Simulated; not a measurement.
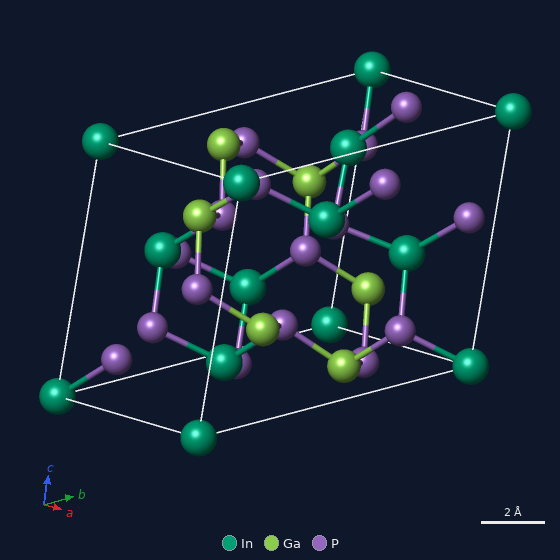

An orthographic ball-and-stick view of the structure, from a general direction. One supercell is framed, with atoms on its boundary repeated. The host is InGaP2, in a cell of 28 sites, and the cell carries a charge of -2.

Where does the cell differ from the host, and how?

Answer. A gallium vacancy. Around the empty site lie four P at about 2.1 to 2.4 Å.

Calculation details: DFT PBE, scalar-relativistic, plane waves, PAW; wavefunction cutoff 420 eV, the zone sampled with 2×2×2 points, Gaussian smearing of 0.01 eV, collinear spins.

Is the defect magnetic?

Answer. Yes, 1.0 μB in the cell.

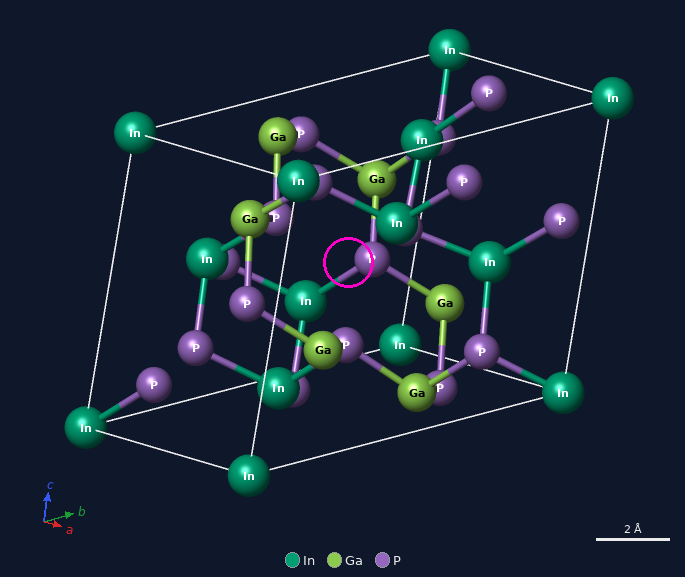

The same cell with a ring at the defect's site.

The atoms were relaxed in the host's cell with DFT PBE, scalar-relativistic, plane waves, PAW.

The PBE relaxation behind this (27 atoms in its input) needed 1.9 min of wall time on 4 threads of Arm Neoverse V2, with a peak memory of 2.3 GiB. The machine was shared, and the program was a development build.
